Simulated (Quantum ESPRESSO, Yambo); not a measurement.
# A GW chain in Yambo: TlCl (Pm-3m), part 3 of 3

Wanted: ground state, empty states, screening and self-energy for TlCl (Pm-3m).

Quantum ESPRESSO 7.5 and Yambo 5.3.0; PBE and many-body steps on it, plane waves. Known limits of the many-body steps: not at the basis limit; no spin-orbit coupling; coarse k mesh.

So far. Step 3 (Bands along the symmetry lines): The gap is 2.084 eV, as in the run before at this level. Step 4 (Empty states on the mesh, 4×4×4 mesh, 141 bands): On this mesh the gap is 2.084 eV.

The database entry behind the starting cell differs from later determinations by our own check (0.1 to 0.3 % short, probably kX units), so it need not match the best structure at ambient conditions.

### Step 6. Screening and self-energy, 4×4×4 mesh, 141 bands, screening to 197.3 eV

G0W0 replaces the xc potential by the self-energy, built once from these orbitals. Only a window of levels is corrected, while the sums run over the empty bands that the input names.

This step: G0W0 on PBE, plane waves, norm-conserving pseudopotentials.

gw1.in

```
HF_and_locXC
gw0
dyson
ppa
em1d
rim_cut
RandQpts= 1000000
RandGvec= 1 RL
EXXRLvcs= 76 Ry
VXCRLvcs= 304 Ry
Chimod= "HARTREE"
% BndsRnXp
 1 | 141 |
%
NGsBlkXp= 14.5 Ry
% LongDrXp
 1 | 1 | 1 |
%
% GbndRnge
 1 | 141 |
%
DysSolver= "n"
ExtendOut
PPAPntXp= 27.21138 eV
% QPkrange
 1 | 10 | 11 | 20 |
%
```

On the command line:

```sh
> OMP_NUM_THREADS=1 mpirun -n 4 yambo -F gw1.in -J gw1 -C gw1 > gw1.log
```

Log:

```text
 Yambo, version 5.3.0

 [02] CORE Variables Setup
 =========================

  [... cell, symmetries and grids as in the set-up ...]

  [02.05] Energies & Occupations
  ==============================

  [X] === General ===
  [X] Electronic Temperature                        :  0.000000  0.000000 [eV K]
  [X] Bosonic    Temperature                        :  0.000000  0.000000 [eV K]
  [X] Finite Temperature mode                       : no
  [X] El. density                                   :  0.49682E+24 [cm-3]
  [X] Fermi Level                                   :  6.632925 [eV]

  [X] === Gaps and Widths ===
  [X] Conduction Band Min                           :  2.083927 [eV]
  [X] Valence Band Max                              :  0.000000 [eV]
  [X] Filled Bands                                  :  14
  [X] Empty Bands                                   :   15  141
  [X] Direct Gap                                    :  2.083927 [eV]
  [X] Direct Gap localized at k                     :  3
  [X] Indirect Gap                                  :  2.083927 [eV]
  [X] Indirect Gap between kpts                     :  3  3
  [X] Last valence band width                       :  2.015372 [eV]
  [X] 1st conduction band width                     :  5.716830 [eV]

 [03] Transferred momenta grid and indexing
 ==========================================

 IBZ Q-points                                      :  10
 BZ  Q-points                                      :   64

 K/Q-points units:
 rlu = crystal or reduced units; cc = cartesian coordinates; iku = interal k-units

 Q [ 1]         [rlu]:  0.000000  0.000000  0.000000
 Q [ 2]         [rlu]:  0.000000  0.000000  0.250000
 Q [ 3]         [rlu]:  0.000000  0.000000 -0.500000
 Q [ 4]         [rlu]:  0.000000  0.250000  0.250000
 Q [ 5]         [rlu]:  0.000000  0.250000 -0.500000
 Q [ 6]         [rlu]:  0.000000 -0.500000 -0.500000
 Q [ 7]         [rlu]:  0.250000  0.250000  0.250000
 Q [ 8]         [rlu]:  0.250000  0.250000 -0.500000
 Q [ 9]         [rlu]:  0.250000 -0.500000 -0.500000
 Q [10]         [rlu]: -0.500000 -0.500000 -0.500000

 [04] Coloumb potential Random Integration (RIM)
 ===============================================

  [04.01] RIM initialization
  ==========================

  * Diagonal components only detected *

  8 x (sBL volume)        :  0.081526 [a.u.]
  sBZ random points       :  1000000
  Points outside the sBZ  :   7992674
  RL volume               :  0.652209 [a.u.]
  Integrated volume       :  0.652807 [a.u.]

  [04.02] RIM integrals
  =====================

  Gamma point sphere radius             :  0.078653 [a.u.]
  Points outside the sphere             :   799758
  [Int_sBZ(q=0) 1/q^2]*(Vol_sBZ)^(-1/3) =:  7.677921
                                 should be <:  7.795600

  Summary of Coulomb integrals for non-metallic bands |Q|[au] RIM/Bare

  Q [1] 0.100000E-4 0.984904 * Q [2] 0.216805 1.050352
  Q [4] 0.306608 1.048056 * Q [7] 0.375517 1.034451
  Q [3] 0.433610 1.019613 * Q [5] 0.484790 1.017752
  Q [8] 0.531061 1.015471 * Q [6] 0.613217 1.012155
  Q [9] 0.650414 1.010963 * Q [10] 0.751034 1.008585

 [05] Dipoles
 ============

  [05.01] Setup: observables and procedures
  =========================================

 [06] Dynamic Dielectric Matrix (PPA)
 ====================================

 [WR./gw1//ndb.pp]---------------------------------------------------------------
  Brillouin Zone Q/K grids (IBZ/BZ)                :   10   64   10   64
  RL vectors                                       :   5377 [WF]
  Coulomb cutoff potential                         : none
  Electronic Temperature                           :  0.000000 [K]
  Bosonic    Temperature                           :  0.000000 [K]
  PPA    diel. fun.  energies                      : Perdew, Burke & Ernzerhof(X)+Perdew, Burke & Ernzerhof(C)
  wavefunctions                                    : Perdew, Burke & Ernzerhof(X)+Perdew, Burke & Ernzerhof(C)
  Global Gauge                                     : length
  X matrix size                                    :   365
  X band range                                     :    1  141
  X e/h energy range                               : -1.000000 -1.000000 [eV]
  X Time ordering                                  : R
  X Hxc Kernel                                     : HARTREE
  X Drude frequency                                :  0.000000  0.000000
  X poles                                          :  100.0000 [o/o]
  RL vectors in the sum                            :   5377
  [r,Vnl] included                                 : yes
  Field direction                                  :  0.577350E-5  0.577350E-5  0.577350E-5
  BZ energy Double Grid                            : no
  BZ energy DbGd points                            : 0
  BZ Q point size factor                           : -1.000000
  X Optical Averaged directions                    : none

 [07] Local Exchange-Correlation + Non-Local Fock
 ================================================

 [VXC] Plane waves :   34049
 [EXS] Plane waves :   4385

 QP @ state[ 1 ] K range:   1  10
 QP @ state[ 1 ] b range:  11  20

 [xc] Functional : Perdew, Burke & Ernzerhof(X)+Perdew, Burke & Ernzerhof(C)
 [xc] LIBXC used to calculate xc functional
  PP Number of Atomic Species                      :  2
  NLCC RL compoments                               :   34049
  PP Number of Atomic Species                      :  2
  NLCC RL compoments                               :   34049

 [xc] E_xc :  -17.75512 [Ha]
      E_xc :  -35.51024 [Ry]

  Local XC kind (lXC) : Perdew, Burke & Ernzerhof(X)+Perdew, Burke & Ernzerhof(C)
  Non-Local XC kind (nlXC) : Hartree-Fock

  Corrections @ K [1] :  [eV]
 <11|nlXC|11> = -15.34795 -0.87873E-17 <11|lXC|11> = -12.14989 -0.47204E-16
 <12|nlXC|12> = -18.04027  0.50675E-17 <12|lXC|12> = -13.75764  0.000000
 <13|nlXC|13> = -18.04028  0.16305E-16 <13|lXC|13> = -13.75764 -0.18882E-15
 <14|nlXC|14> = -18.04041  0.92048E-17 <14|lXC|14> = -13.75764 -0.94408E-16
 <15|nlXC|15> = -4.502127  0.37081E-18 <15|lXC|15> = -8.939870 -0.23602E-16
 <16|nlXC|16> = -4.502128 -0.27932E-18 <16|lXC|16> = -8.939871  0.47204E-16
 <17|nlXC|17> = -6.333110 -0.72782E-18 <17|lXC|17> = -11.46738  0.18882E-15
 <18|nlXC|18> = -6.332961  0.41338E-17 <18|lXC|18> = -11.46738  0.18882E-15
 <19|nlXC|19> = -6.333027 -0.10613E-17 <19|lXC|19> = -11.46738 -0.28323E-15
 <20|nlXC|20> = -5.385241  0.77333E-18 <20|lXC|20> = -11.09007  0.000000

  Corrections @ K [2] :  [eV]
[...]
Corrections @ K [3] :  [eV]
[...]
Corrections @ K [4] :  [eV]
[...]
Corrections @ K [5] :  [eV]
[...]
[... 4 further k-points ...]
  Corrections @ K [10] :  [eV]
[...]
<16|nlXC|16> = -5.510008 -0.90578E-18 <16|lXC|16> = -9.053062  0.59005E-16
 <17|nlXC|17> = -5.509875  0.14196E-17 <17|lXC|17> = -9.053062  0.11801E-16
 <18|nlXC|18> = -4.871222  0.72293E-18 <18|lXC|18> = -10.44566  0.000000
 <19|nlXC|19> = -4.871146 -0.23783E-19 <19|lXC|19> = -10.44566 -0.32453E-16
 <20|nlXC|20> = -4.871333 -0.98843E-19 <20|lXC|20> = -10.44567  0.70806E-16

  [07.01] Hartree-Fock occupations report
  =======================================

  [Hartree-Fock] === General ===
  [Hartree-Fock] Electronic Temperature             :  0.000000  0.000000 [eV K]
  [Hartree-Fock] Bosonic    Temperature             :  0.000000  0.000000 [eV K]
  [Hartree-Fock] Finite Temperature mode            : no
  [Hartree-Fock] El. density                        :  0.49682E+24 [cm-3]
  [Hartree-Fock] Fermi Level                        :  6.632925 [eV]

  [Hartree-Fock] === Gaps and Widths ===
  [Hartree-Fock] Conduction Band Min                :  5.516725 [eV]
  [Hartree-Fock] Valence Band Max                   : -2.651777 [eV]
  [Hartree-Fock] Filled Bands                       :  14
  [Hartree-Fock] Empty Bands                        :   15  141
  [Hartree-Fock] Direct Gap                         :  8.168502 [eV]
  [Hartree-Fock] Direct Gap localized at k          :  3
  [Hartree-Fock] Indirect Gap                       :  8.168502 [eV]
  [Hartree-Fock] Indirect Gap between kpts          :  3  3
  [Hartree-Fock] Last valence band width            :  3.820095 [eV]
  [Hartree-Fock] 1st conduction band width          :  6.721775 [eV]

 [08] Dyson equation: Newton solver
 ==================================

  [08.01] G0W0 (W PPA)
  ====================

  [  GW  ] Bands range     :    1  141
  [GW/PPA] G damping       :  0.100000 [eV]

  QP @ state[ 1 ] K range:   1  10
  QP @ state[ 1 ] b range:  11  20

   Sc/G bands                                       :    1  141
   Sc/G damping                                     :  0.100000 ev
   Sc bands terminator                              : no
   Sx RL components                                 :   4385

   QP @ state[ 1 ] K range                          :   1  10
   QP @ state[ 1 ] b range                          :  11  20
   GF energies kind                                 : Perdew, Burke & Ernzerhof(X)+Perdew, Burke & Ernzerhof(C)
   GF WF`s kind                                     : Perdew, Burke & Ernzerhof(X)+Perdew, Burke & Ernzerhof(C)
   Xs energies kind                                 : Perdew, Burke & Ernzerhof(X)+Perdew, Burke & Ernzerhof(C)
   Xs WF`s kind                                     : Perdew, Burke & Ernzerhof(X)+Perdew, Burke & Ernzerhof(C)

 [11] Game Over & Game summary
```

This step gave:

- G0W0 gap on the mesh: 3.332 eV
- starting gap on the mesh: 2.084 eV
- k of the valence top: 0, 0, -0.5
- k of the conduction bottom: 0, 0, -0.5
- least direct G0W0 gap on the computed points: 3.332 eV
- Z at the valence top: 0.8011
- Z at the conduction bottom: 0.8360

The gap on the mesh goes from 2.08 eV to 3.33 eV, a correction of +1.25 eV.

Limits: finite bands, cutoff and mesh; no spin-orbit coupling; coarse k mesh. v1 is the top filled band, c1 the lowest empty one. Levels before and after the correction, in eV, zero at the valence-band top of each column:

|  | conduction bottom | valence top |
| --- | --- | --- |
| Kohn-Sham | 2.08 | 0.00 |
| G0W0 | 3.33 | 0.00 |

|  | level | energy (eV) |
| --- | --- | --- |
| Kohn-Sham | (0 0 -0.5) v4 | -5.444 |
| Kohn-Sham | (0 0 -0.5) v3-v2 | -1.094 |
| Kohn-Sham | (0 0 -0.5) v1 | 0.000 |
| Kohn-Sham | (0 0 -0.5) c1 | 2.084 |
| Kohn-Sham | (0 0 -0.5) c2-c3 | 6.559 |
| Kohn-Sham | (0 0 -0.5) c4 | 8.733 |
| G0W0 | (0 0 -0.5) v4 | -5.926 |
| G0W0 | (0 0 -0.5) v3-v2 | -1.280 |
| G0W0 | (0 0 -0.5) v1 | 0.000 |
| G0W0 | (0 0 -0.5) c1 | 3.332 |
| G0W0 | (0 0 -0.5) c2-c3 | 8.215 |
| G0W0 | (0 0 -0.5) c4 | 10.108 |

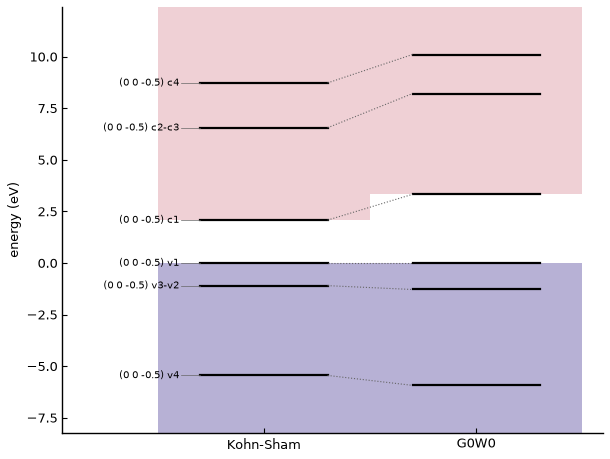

Levels before and after the correction. Shaded: valence and conduction bands.

### Step 7. Where the time went

Times are wall times on the hardware named with each run, good to a factor of about two.

| step | time | memory (GiB) |
| --- | --- | --- |
| ground state | 6.8 s | 0.28 |
| bands along the symmetry lines | 4.4 s | 0.24 |
| empty states on the mesh | 14 s | 0.39 |

### Step 8. Results

* PBE gap: 2.08 eV, direct
* G0W0 gap on the mesh: 3.33 eV
* GW settings: 4×4×4 mesh, 141 bands, screening to 197.3 eV, Godby-Needs plasmon pole
* known limits: not at the basis limit; no spin-orbit coupling; coarse k mesh

G0W0 moves the gap on the mesh from 2.08 eV to 3.33 eV (+1.25 eV), with Z of 0.80 and 0.84 at the edges. The dearest step here is «screening and self-energy». Bands and cutoff are finite, so the gap is not at the basis limit. The miss can reach some tenths of an eV and take either sign; the mesh is an error of its own. The 4×4×4 mesh is coarse for this cell, which bears on the long-range parts of exchange and screening. Where an edge is built on 6p states of lead, bismuth or thallium, scalar-relativistic gaps usually stand too wide, by a few tenths to over one eV. The many-body steps are scalar-relativistic: spin-orbit coupling is not in them.

[Paths, hosts, dates, memory and timing lines, banners, echoed tables and standing remarks are left out of the program output.]

[Logs are printed without paths, hosts, clocks, repeated set-up lines and the standing remarks that a program may print on its own settings, such as how far it seeks lower states.]

[Runs of the session that timed out or met a known fault of the program may be left out.]

[Hosts, paths, dates, database ids (printed as entryN), source tags and the programs' standing remarks are cut or masked in the printed files.]
